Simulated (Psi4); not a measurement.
# HF/def2-TZVPP run of CHFO (SMILES O=CF)

What is the vertical singlet–triplet gap of CHFO at HF/def2-TZVPP? 

The results are computed with Psi4 1.11.

2 further runs of the same task are left out: 2 set aside as unsound or not needed.

**Measured values to compare with.**

NIST CCCBDB quotes, for the gas: dipole moment 2.02 D.

The results are compared with them further down.

### Step 1. The structure to begin with

CHFO: 4 atoms, total charge 0, spin state singlet. SMILES: `O=CF`. The coordinates come from a PBE0-D4/def2-TZVP relaxation.

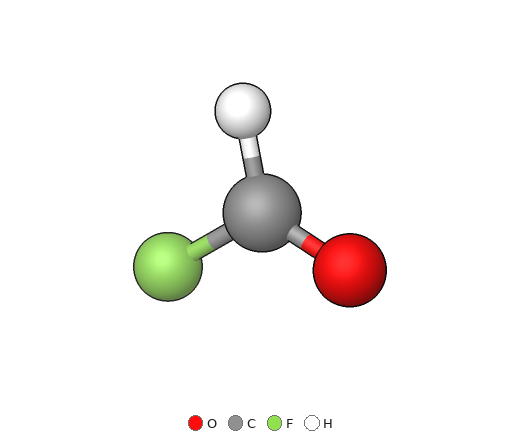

The structure, seen from a chosen angle (oxygen red, carbon grey, fluorine green, hydrogen white).

### Step 2. Energy and forces at HF/def2-TZVPP

Contents of calc.in:

```
memory 1600 mb

molecule geom {
  O     -0.889340     0.201180     0.827740
  C     -0.046400     0.067520     0.021620
  F      0.585200    -1.091810    -0.181820
  H      0.350540     0.823120    -0.667550
  units angstrom
  symmetry c1
  no_reorient
  no_com
}

set puream true
set e_convergence 1e-09
set d_convergence 1e-08
set scf_type pk

e_tot, wfn = gradient('scf/def2-TZVPP', return_wfn=True)
oeprop(wfn, 'LOWDIN_CHARGES', 'MAYER_INDICES', 'MULLIKEN_CHARGES')
```

The run is started by

```
$ psi4 -n 1 calc.in calc.out
```

calc.out:

```text
[...]
  Running in c1 symmetry.
[...]
  Nuclear repulsion =   67.665503781209750
[...]
  Multiplicity = 1
[...]
  Nalpha       = 12
  Nbeta        = 12
[...]
    Number of basis functions: 107
[...]
   @RHF iter   1:  -212.75593026572147   -6.54887e-01   4.53747e-03 DIIS/ADIIS
[...]
   @RHF iter  12:  -212.84395904692360   -1.36424e-12   2.89936e-09 DIIS
[...]
    Orbital Energies [Eh]
    ---------------------
    Doubly Occupied:
       1A    -26.343930     2A    -20.598431     3A    -11.433355
       4A     -1.673029     5A     -1.450005     6A     -0.913355
       7A     -0.796716     8A     -0.733374     9A     -0.731378
      10A     -0.641103    11A     -0.559395    12A     -0.513090
[...]
  @RHF Final Energy:  -212.84395904692360
   => Energetics <=
    Nuclear Repulsion Energy =             67.6655037812097504
    One-Electron Energy =                -428.2446102035515878
    Two-Electron Energy =                 147.7351473754182507
    Total Energy =                       -212.8439590469236009
[...]
 Multipole Moments:
 ------------------------------------------------------------------------------------
     Multipole            Electronic (a.u.)      Nuclear  (a.u.)        Total (a.u.)
 ------------------------------------------------------------------------------------
 L = 1.  Multiply by 2.5417464519 to convert [e a0] to [Debye]
 Dipole X            :          3.8474205           -3.3557379            0.4916827
 Dipole Y            :         13.6825360          -13.2065589            0.4759771
 Dipole Z            :         -9.0846551            8.4049538           -0.6797013
 Magnitude           :                                                    0.9645206
[...]
  -Total Gradient:
     Atom            X                  Y                   Z
    ------   -----------------  -----------------  -----------------
       1       -0.030758455525     0.005900804890     0.029027522830
       2        0.012655469488     0.008355376392    -0.016020729219
       3        0.013188782801    -0.021542975485    -0.005256454041
       4        0.004914203235     0.007286794202    -0.007750339570
[...]
  Mulliken Charges: (a.u.)
   Center  Symbol    Alpha    Beta     Spin     Total
       1     O     4.17283  4.17283  0.00000 -0.34566
       2     C     2.75056  2.75056  0.00000  0.49887
       3     F     4.61939  4.61939  0.00000 -0.23879
       4     H     0.45721  0.45721  0.00000  0.08558
   Total alpha = 12.00000, Total beta = 12.00000, Total charge =  0.00000
  Lowdin Charges: (a.u.)
   Center  Symbol    Alpha    Beta     Spin     Total
       1     O     3.93495  3.93495  0.00000  0.13009
       2     C     3.13342  3.13342  0.00000 -0.26684
[...]
```

It took 17 s on 1 thread of Intel Xeon at 2.70GHz, shared host; peak memory 0.45 GiB.

### Step 3. The triplet: a single-point energy at UHF/def2-TZVPP

Contents of job.py:

```python
import psi4

psi4.set_memory(1600000000)
psi4.set_num_threads(1)
psi4.core.set_output_file('run.log', False)

geom = psi4.geometry("""
0 3
O     -0.889340     0.201180     0.827740
C     -0.046400     0.067520     0.021620
F      0.585200    -1.091810    -0.181820
H      0.350540     0.823120    -0.667550
symmetry c1
no_reorient
no_com
""")

options = {'basis': 'def2-TZVPP', 'reference': 'uhf', 'puream': True, 'e_convergence': 1e-09, 'd_convergence': 1e-08, 'scf_type': 'pk', 'maxiter': 100}
psi4.set_options(options)

e_tot, wfn = psi4.energy("hf", return_wfn=True)
print(f'total energy {e_tot:.8f} hartree = {e_tot * 27.211386:.5f} eV')
for k, v in sorted(psi4.core.scalar_variables().items()):
    print(f'{k:45s} {v:18.10f}')
```

The run is started by

```
$ python job.py
```

run.log:

```text
[...]
  Running in c1 symmetry.
[...]
  Nuclear repulsion =   67.665503781209750
[...]
  Multiplicity = 3
[...]
  Nalpha       = 13
  Nbeta        = 11
[...]
    Number of basis functions: 107
[...]
   @UHF iter   1:  -212.56230508444733   -4.61261e-01   3.38661e-03 ADIIS/DIIS
[...]
   @UHF iter  17:  -212.68186157605447   -9.49285e-12   7.39070e-09 DIIS
[...]
   @S^2 Observed:                2.018665490E+00
[...]
    Orbital Energies [Eh]
    ---------------------
    Alpha Occupied:
       1A    -26.322537     2A    -20.695825     3A    -11.340042
       4A     -1.660979     5A     -1.560818     6A     -0.929728
       7A     -0.831170     8A     -0.785171     9A     -0.781090
      10A     -0.685244    11A     -0.668083    12A     -0.601958
      13A     -0.299140
    Alpha Virtual:
      14A      0.178683    15A      0.200732    16A      0.238981
      17A      0.298106    18A      0.358810    19A      0.473365
      20A      0.513319    21A      0.576580    22A      0.606534
      23A      0.623036    24A      0.698512    25A      0.726557
[...]
  @UHF Final Energy:  -212.68186157605447
   => Energetics <=
    Nuclear Repulsion Energy =             67.6655037812097504
    One-Electron Energy =                -428.0273325961162527
    Two-Electron Energy =                 147.6799672388520435
    Total Energy =                       -212.6818615760544731
  UHF NO Occupations:
  HONO-2 :   11  A 1.9960125
  HONO-1 :   12  A 1.0000000
[...]
 Multipole Moments:
 ------------------------------------------------------------------------------------
     Multipole            Electronic (a.u.)      Nuclear  (a.u.)        Total (a.u.)
 ------------------------------------------------------------------------------------
 L = 1.  Multiply by 2.5417464519 to convert [e a0] to [Debye]
 Dipole X            :          3.3131392           -3.3557379           -0.0425986
 Dipole Y            :         13.7024200          -13.2065589            0.4958611
 Dipole Z            :         -8.5491942            8.4049538           -0.1442405
 Magnitude           :                                                    0.5181681
[...]
```

On the terminal:

```text
total energy -212.68186158 hartree = -5787.36823 eV
CURRENT ENERGY                                   -212.6818615761
CURRENT REFERENCE ENERGY                         -212.6818615761
DD SOLVATION ENERGY                                 0.0000000000
HF KINETIC ENERGY                                 213.1500089657
HF POTENTIAL ENERGY                              -425.8318705417
HF TOTAL ENERGY                                  -212.6818615761
HF VIRIAL RATIO                                     1.9978036717
NUCLEAR REPULSION ENERGY                           67.6655037812
ONE-ELECTRON ENERGY                              -428.0273325961
PCM POLARIZATION ENERGY                             0.0000000000
PE ENERGY                                           0.0000000000
SCF ITERATION ENERGY                             -212.6818615761
SCF ITERATIONS                                     17.0000000000
SCF TOTAL ENERGY                                 -212.6818615761
TWO-ELECTRON ENERGY                               147.6799672389
```

Wall time 7.8 s (1 thread of Intel Xeon at 2.70GHz, shared host); peak memory 0.44 GiB.

### Step 4. Outcome

Level: HF/def2-TZVPP.

| quantity | value |
| --- | --- |
| singlet: total energy | -212.84396 Eh |
| singlet: dipole moment | 2.45 D |
| singlet: HOMO energy | -13.96 eV |
| singlet: LUMO energy | 3.49 eV |
| singlet: HOMO–LUMO gap | 17.46 eV |
| singlet: largest force on an atom | 2.196 eV/Å |
| triplet: total energy | -212.68186 Eh |
| triplet: dipole moment | 1.32 D |
| triplet: HOMO energy (highest over α and β) | -8.14 eV |
| triplet: LUMO energy (lowest over α and β) | 0.20 eV |
| triplet: ⟨S²⟩ | 2.019 |
| vertical energy of the triplet above the singlet | 4.411 eV |

At this shape the triplet lies 4.41 eV (102 kcal/mol) above the singlet. The largest force (singlet) is 2.20 eV/Å: the shape isn't a stationary point for this species at this level. At HF/def2-TZVPP: The measured dipole moment is 2.02 D (NIST CCCBDB); the computed value is 0.43 D (21 %) too high.
